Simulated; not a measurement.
## Ag2H (charge +1): single-point calculation

- system: Ag2H, charge +1
- method: RKS BLYP-D4/def2-TZVP

The geometry comes from this level: PBE0-D4/def2-TZVP.

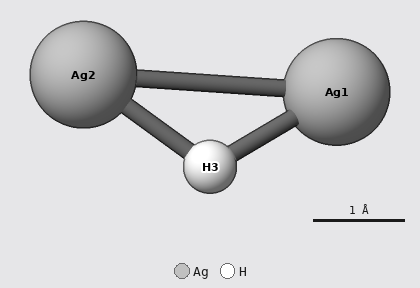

Figure 1. The structure (ball-and-stick view, seen at a tilt; atoms are numbered from 1 in the order of the input). Sticks mark near contacts. Bond lengths as drawn: Ag–Ag 2.85 Å and Ag–H 1.73 Å.

The input
```yaml
crystal:
  periodic: [false, false, false]
  atoms:
    - {symbol: Ag, position_ang: [1.362322, -0.468168, 0.259251]}
    - {symbol: Ag, position_ang: [-0.999942, 0.871064, -0.619398]}
    - {symbol: H, position_ang: [-0.362380, -0.402906, 0.360156]}
basis:
  gaussian: {orbitals: def2-TZVP, initial_orbitals: start.molden}
total_charge: 1
hamiltonian: {xc: {name: BLYP}, dispersion: d4}
scf: {omitted_lower_state_checks: [starts]}
output: {orbitals: {seedname: orbitals}}
```

Launched with:
```bash
dft run in.yaml --threads 4 --pin off --events-out ev --progress --plain --max-ram 3916MiB
```

The program's output
```
Functional definition: BLYP
  name "BLYP"
  cite "Becke, Phys. Rev. A 38, 3098 (1988) doi:10.1103/PhysRevA.38.3098"
  cite "Lee, Yang & Parr, Phys. Rev. B 37, 785 (1988) doi:10.1103/PhysRevB.37.785"
  parameter beta = 0.0042
  parameter a = 0.04918
  parameter b = 0.132
  parameter c = 0.2533
  parameter d = 0.349
  exchange = b88_x(beta = beta)
  correlation = lyp_c(a = a, b = b, c = c, d = d)
these checks for a lower state are left out or cut short: starts
750 factors; their error is unknown
mean field evaluation 1: about -8007.1821 eV, gradient 8.6e0 eV
mean field evaluation 2: about -8007.3593 eV, gradient 1.9e-1 eV
mean field evaluation 4: about -8007.3578 eV, gradient 3.3e-2 eV
mean field -8007.35777127 eV, -294.2649705121 hartree, gradient 2.9e-5 eV, S^2 0.000000; 0 other end points of the search recorded, 0 dependent functions left out
reference -8007.35806209 eV, -294.2649811996 hartree; 19, 19 occupied and 67, 67 virtual orbitals, 750 factors
Total energy: -8007.47990488 eV, -294.2694588396 hartree
Checks for a lower state left out: starts
```

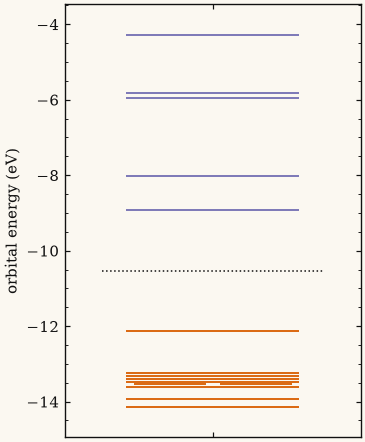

Figure 2. Orbital energies near the frontier; the dotted line parts filled from empty levels, and levels within 0.02 eV of each other stand side by side. Highest filled −12.12 eV, lowest empty −8.93 eV, 3.19 eV apart.

Key numbers

| quantity | value |
| --- | --- |
| outcome | converged |
| total energy | −8007.4799 eV |
| mean-field energy | −8007.3581 eV |
| dispersion energy | −0.1218 eV |
| SCF solution under orbital rotations | stable |
| HOMO | −12.12 eV |
| LUMO | −8.93 eV |
| hardware | 4 threads of Arm Neoverse V2, 23 GiB of memory available, shared host |
| wall time | 0.7 s (CPU time 2.4 s) |
| peak memory | 0.12 GiB |
